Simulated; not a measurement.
## Geometry relaxation of TiSn₇O₁₆ (part 1 of 3)

System: TiSn₇O₁₆ (defect cell, 24 atoms in the cell).
Method: DFT PBEsol, scalar-relativistic, plane waves, PAW, no spin polarisation.

The structure derives from a Materials Project entry. It belongs to a series of runs on one base structure; here: Ti_Sn, charge +0, atoms relaxed at the host's cell.

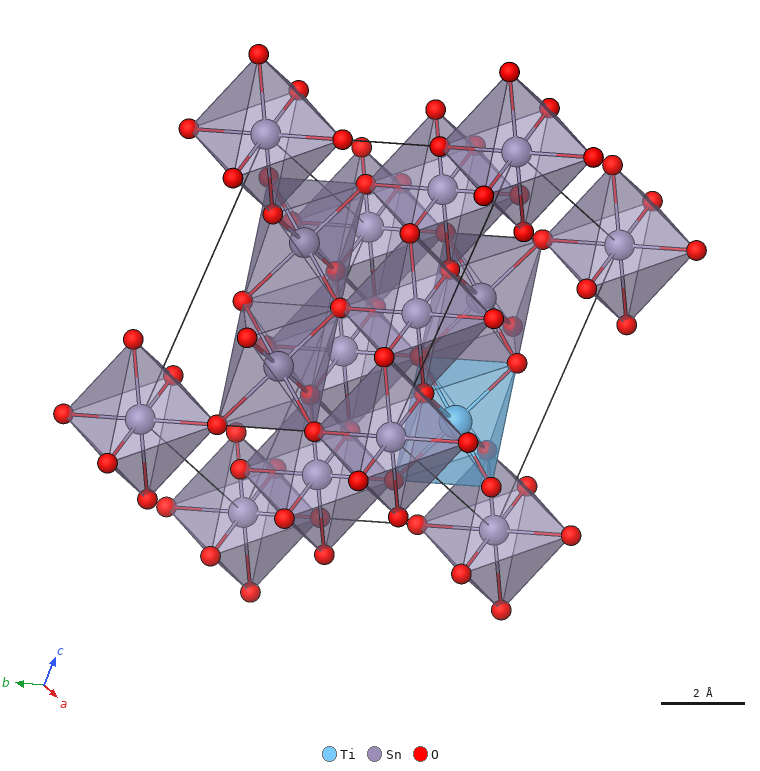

The structure as given in the input (polyhedral view of the cell of the calculation, seen at an oblique angle; polyhedra are completed across the faces of the cell). An atom can appear more than once, as a periodic image.

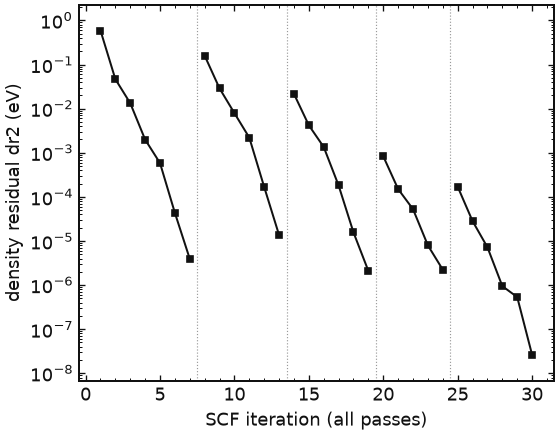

Convergence of the self-consistent field: density residual dr2 against the SCF iteration. The dotted lines part the SCF passes of the relaxation: geometry steps, rejected trials and re-solves on a re-selected basis. The 5 passes take 5 to 7 iterations each, 30 in all.

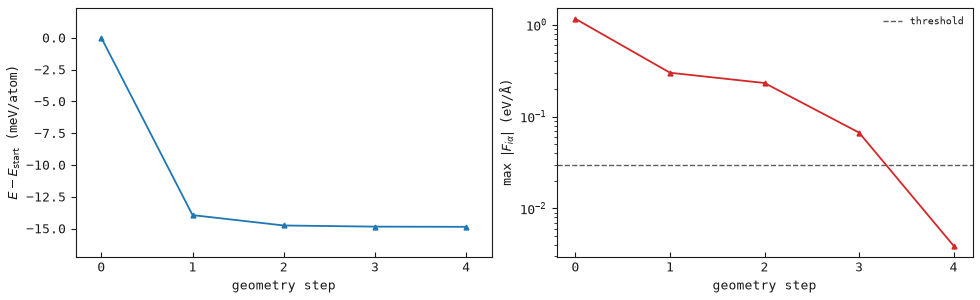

Progress of the relaxation, step by step (the first geometry is step 0 here and step 1 in the log).

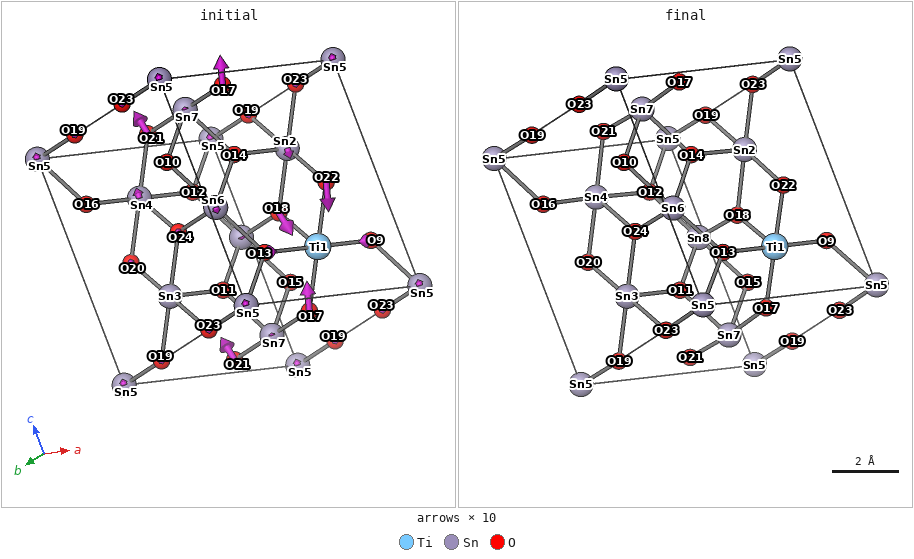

Before (left) and after (right) the relaxation, at one scale (ball-and-stick view of the cell of the calculation, seen at an oblique angle). The pink arrows give the displacements, magnified 10 times. The energy falls by 14.9 meV per atom in 4 geometry steps. Largest force component: 1.2 eV/Å at the start, 0.0039 eV/Å at the end. The largest moves, 0.094 Å, are those of O17, O18, O21 and O22. Largest moves by element: O 0.094 Å, Sn 0.035 Å. Ti stays in place. The cell doesn't change. Distances before and after: Ti1–O17 2.070 → 1.982 Å, Ti1–O13 2.065 → 2.016 Å, Sn7–O17 2.065 → 2.099 Å, Sn2–O18 2.070 → 2.092 Å. Among the angles that change: O18–Sn8–O22 180.0° → 175.7°, Sn4–O21–Sn7 129.1° → 125.4°, O17–Sn4–O21 78.3° → 75.1°. (Atoms are counted from 1 in the order of the input.)

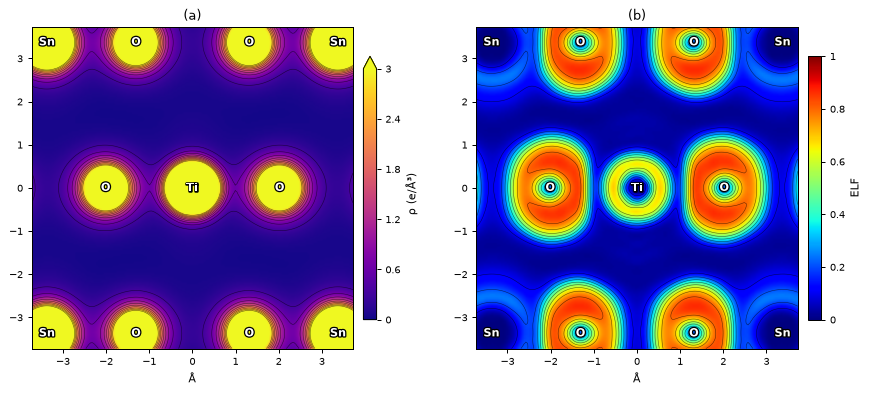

(a) valence electron density; (b) electron localisation function on the (001) plane of the calculation cell. Sn–O (2.06 Å): ρ at the midpoint is about 0.67 e/Å³; the ELF is about 0.25 at the midpoint. Away from the nuclei the density in this plane falls to 0.03 e/Å³ at its lowest. The strong features right at Ti lie inside the PAW spheres (semicore, d or f shells) and say nothing about bonding. In a PAW calculation such maps are meaningful between the atoms, not at the nuclei.

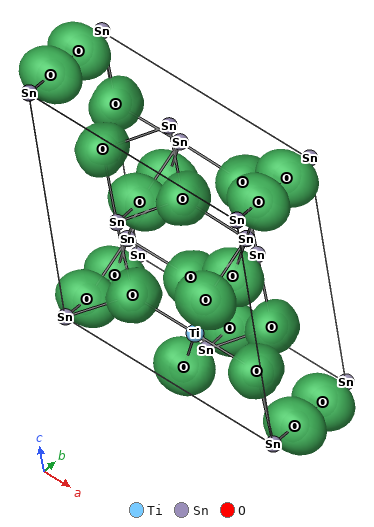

Isosurface of the electron localisation function at 0.75 (green), seen slightly off an axis. Core shells and regions of very low density are left out. Sticks mark near contacts. The outline is the calculation cell. Profiles from the grid: Ti–O (1.98 Å): the ELF is about 0.20 at the midpoint. Sn–O (2.06 Å): the ELF is about 0.25 at the midpoint.

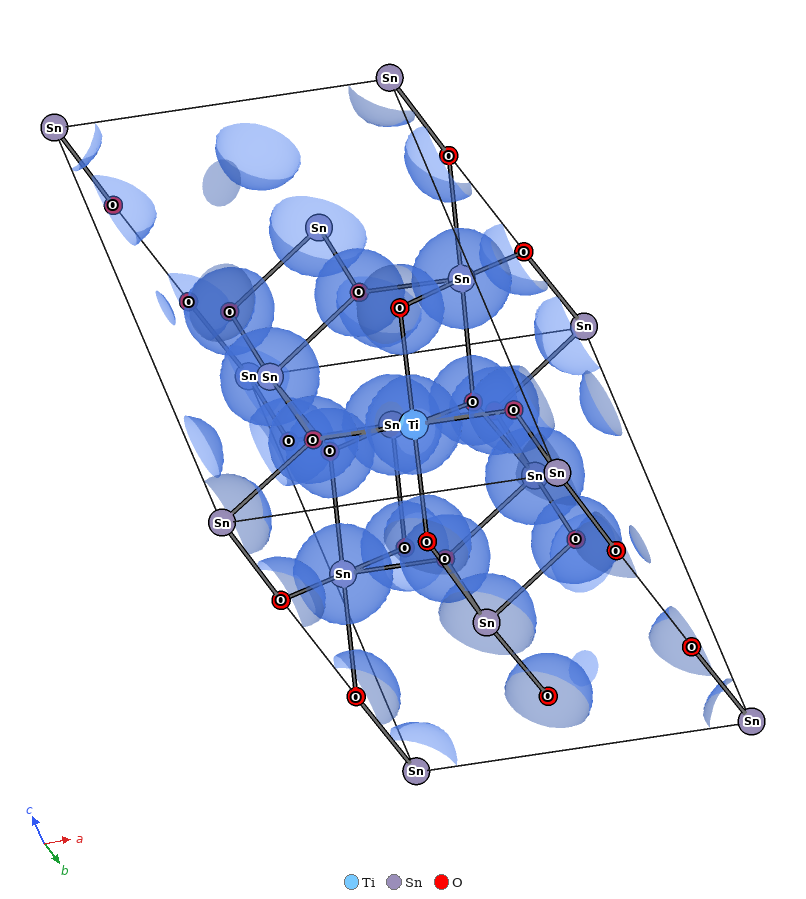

Isosurface of the valence electron density at 1 e/Å³ (blue), seen at an oblique angle. Sticks mark near contacts. The outline is the calculation cell. At this value the density breaks into separate islands; it holds about 70 % of the electrons treated as valence (semicore included). It is pinched off along the Ti–O (1.98 Å) and Sn–O (2.06 Å) contacts. On the grid the lowest density along these lines, outside the cores, is 0.68 e/Å³ (Ti–O, 1.98 Å) and 0.67 e/Å³ (Sn–O, 2.06 Å).

These pictures come from the run below.

Input:
```yaml
crystal:
  lattice:
    - [-4.7684401835, 4.7684401835, 0.0]
    - [-4.7684401835, -4.7684401835, 0.0]
    - [4.7684401835, 0.0, 6.42479141]
  atoms:
    - { symbol: Ti, position: [0.625, 0.125, 0.25] }
    - { symbol: Sn, position: [0.875, 0.375, 0.75] }
    - { symbol: Sn, position: [0.125, 0.625, 0.25] }
    - { symbol: Sn, position: [0.375, 0.875, 0.75] }
    - { symbol: Sn, position: [0.0, 1.0, 0.0] }
    - { symbol: Sn, position: [0.25, 0.25, 0.5] }
    - { symbol: Sn, position: [0.5, 0.5, 0.0] }
    - { symbol: Sn, position: [0.75, 0.75, 0.5] }
    - { symbol: O, position: [0.9312544396, 0.125, 0.25] }
    - { symbol: O, position: [0.1812544396, 0.375, 0.75] }
    - { symbol: O, position: [0.4312544396, 0.625, 0.25] }
    - { symbol: O, position: [0.6812544396, 0.875, 0.75] }
    - { symbol: O, position: [0.3187455604, 0.125, 0.25] }
    - { symbol: O, position: [0.5687455604, 0.375, 0.75] }
    - { symbol: O, position: [0.8187455604, 0.625, 0.25] }
    - { symbol: O, position: [0.0687455604, 0.875, 0.75] }
    - { symbol: O, position: [0.5, 0.1937455604, 0.0] }
    - { symbol: O, position: [0.75, 0.4437455604, 0.5] }
    - { symbol: O, position: [0.0, 0.6937455604, 0.0] }
    - { symbol: O, position: [0.25, 0.9437455604, 0.5] }
    - { symbol: O, position: [0.5, 0.8062544396, 0.0] }
    - { symbol: O, position: [0.75, 0.0562544396, 0.5] }
    - { symbol: O, position: [0.0, 0.3062544396, 0.0] }
    - { symbol: O, position: [0.25, 0.5562544396, 0.5] }
  host:
    lattice:
      - [4.7684401835, 0.0, 0.0]
      - [0.0, 4.7684401835, 0.0]
      - [0.0, 0.0, 3.212395705]
    atoms:
      - { symbol: Sn, position: [0.5, 0.5, 0.5] }
      - { symbol: Sn, position: [0.0, 0.0, 0.0] }
      - { symbol: O, position: [0.1937455604, 0.8062544396, 0.5] }
      - { symbol: O, position: [0.8062544396, 0.1937455604, 0.5] }
      - { symbol: O, position: [0.3062544396, 0.3062544396, 0.0] }
      - { symbol: O, position: [0.6937455604, 0.6937455604, 0.0] }
basis:
  ecutwfc: 420
  xc_grid: 2
kpoints:
  mp_grid: { grid: [3, 3, 3], shift: [0.0, 0.0, 0.0] }
hamiltonian:
  xc: pbesol
scf:
  occupations: { method: gaussian, width: 0.02 }
output:
  forces: true
  stress: false
  eigenvalues: true
  charged_corrections: { defect_position: [0.625, 0.125, 0.25] }
  write_density: true
  write_potential: true
  elf: true
  volumetric_format: npy
relax:
  adjacent_minimum: "off"
  f_tol: 0.03
  max_steps: 40
```

Run as:
```bash
dft run input.yaml --threads 8 --pin off --max-ram 16384MiB --backend cpu --events-out ev --progress --plain --runs-dir out
```

Output:
```
Engine: dft, aarch64-unknown-linux-gnu
Pseudopotentials: kind: paw
Pseudopotential: Ti, paw, valence charge 12, recommended cutoff 420 eV (normal), Ti.paw
Pseudopotential: Sn, paw, valence charge 14, recommended cutoff 420 eV (normal), Sn.paw
Pseudopotential: O, paw, valence charge 6, recommended cutoff 420 eV (normal), O.paw
Functional definition: PBEsol
  exchange = pbesol_x
  correlation = pbesol_c
Crystal: 24 atoms, lattice volume = 292.174 Å³
Basis set: ecut = 420 eV, 5725 PW (Γ), exchange–correlation on 96×96×108 points (8 copies of the dense FFT grid, shifted against one another)
Bands: 127, of which v1, the nominal top of the filled ones, is band 103 counted from 1 (102 counted from 0)
Symmetry: 8 space group operations
Space group: Immm (ITA 71), of the structure as read, at distance tolerance 6.6e-5 Å
k-points: 8 of 27
Non-local potential: Ti, projectors of the file, l = 0: 3, l = 1: 2, l = 2: 3, l = 3: 1
Non-local potential: Sn, projectors of the file, l = 0: 2, l = 1: 2, l = 2: 2, l = 3: 2
Non-local potential: O, projectors of the file, l = 0: 2, l = 1: 2, l = 2: 1
PAW form: soft (Blöchl's): semilocal exchange-correlation on the pseudo side does not see the compensation charge
PAW frozen core: Ti, regenerated for the run's functional, and the local potential with it (the file was generated under x = pbe(κ = 0.804, μ = 0.2195149727645171), c = pbe(β = 0.06672455060314922))
PAW frozen core: Sn, regenerated for the run's functional, and the local potential with it (the file was generated under x = pbe(κ = 0.804, μ = 0.2195149727645171), c = pbe(β = 0.06672455060314922))
PAW frozen core: O, regenerated for the run's functional, and the local potential with it (the file was generated under x = pbe(κ = 0.804, μ = 0.2195149727645171), c = pbe(β = 0.06672455060314922))
PAW one-centre angular grid: Ti, 590 points (default); XC on 64 Gauss nodes
PAW one-centre angular grid: Sn, 590 points (default); XC on 64 Gauss nodes
PAW one-centre angular grid: O, 110 points (default); XC on 64 Gauss nodes
Initial density: superposition of atomic densities (neutral atoms: chi_scale 0, normalization atom), corrected by the library's trained network
Initial wavefunctions: pseudopotential atomic-orbital guess
Functional: x = pbesol(κ = 0.804, μ = 0.12345679012345678), c = pbesol(β = 0.046)
SCF iter   1: F=—  HF=-53099.945379 eV  |F-HF|=—  |Δ(HF+E_count)|=         —  Δρ=1.60e-2  dr2=5.91e-1  ethr=1.77e-3  ⟨swp⟩=6.1  Hψ=4406  notcnv=0  defer=14
preconditioner: auto → Resta (q_TF=auto, 2.574 Å⁻¹)  ε∞=4.0  [insulator: Δε(μ)=1.281 eV  Ē_g=17.709 eV  σ=0.020 eV  W_gap=1.00  n_scr=84 (ndim 8)  ℏωp=30.6 eV  f_vac=0.030  D(μ)=0.00/eV (n_scr^D=0)  ε∞_Penn≈4.0]
SCF iter   2: F=—  HF=-53099.789976 eV  |F-HF|=—  |Δ(HF+E_count)|=   1.55e-1  Δρ=3.90e-3  dr2=4.66e-2  ethr=2.87e-4  ⟨swp⟩=2.0  Hψ=1565  notcnv=0  defer=148
SCF iter   3: F=—  HF=-53099.784297 eV  |F-HF|=—  |Δ(HF+E_count)|=   5.68e-3  Δρ=2.09e-3  dr2=1.33e-2  ethr=2.26e-5  ⟨swp⟩=2.9  Hψ=1751  notcnv=0  defer=148
SCF iter   4: F=—  HF=-53099.782655 eV  |F-HF|=—  |Δ(HF+E_count)|=   1.64e-3  Δρ=8.82e-4  dr2=1.99e-3  ethr=6.44e-6  ⟨swp⟩=2.0  Hψ=1767  notcnv=0  defer=148
SCF iter   5: F=—  HF=-53099.782718 eV  |F-HF|=—  |Δ(HF+E_count)|=   6.26e-5  Δρ=4.76e-4  dr2=5.83e-4  ethr=9.65e-7  ⟨swp⟩=2.0  Hψ=1246  notcnv=0  defer=148
SCF iter   6: F=—  HF=-53099.782717 eV  |F-HF|=—  |Δ(HF+E_count)|=   9.46e-7  Δρ=1.13e-4  dr2=4.32e-5  ethr=2.83e-7  ⟨swp⟩=2.0  Hψ=1221  notcnv=0  defer=148
SCF iter   7: F=-53099.782736 eV  HF=-53099.782734 eV  |F-HF|=2.06e-6  |Δ(HF+E_count)|=   1.73e-5  Δρ=3.74e-5  dr2=3.92e-6  ethr=1.09e-8  ⟨swp⟩=18.5  Hψ=10282  notcnv=0
SCF 1 converged in 7 iterations: F = -53099.782736 eV  dr2 = 3.92e-6
  greatest PAW one-centre occupation: 0.999 electrons in one spin orbital (limit 2), on the Ti atom at site 0 (counted from 0), in its partial waves of l = 0
relax step   1: F+E_penalty+E_count = -53099.78273645 eV  Δ(F+E_penalty+E_count) = +0.000e0 eV  max|allowed force component| = 1.164e0 eV/Å  Δτ_max = 0.0000 Å  (7 SCF iters, dr2 threshold 2.25e-5 eV, accepted)
Initial density: handed on by an earlier stage of this run
Initial wavefunctions: those handed on with the density
iter 1 solved again at ethr=7.77e-5 eV; its pass at ethr=3.10e-3 eV (dr2=1.60e-1 eV) is discarded
```

The PBEsol relaxation behind this (24 atoms in its input) needed 15 s of wall time on 8 threads of Arm Neoverse V2, with a peak memory of 1.6 GiB. The machine was shared, so the time is rough. The program was a development build.
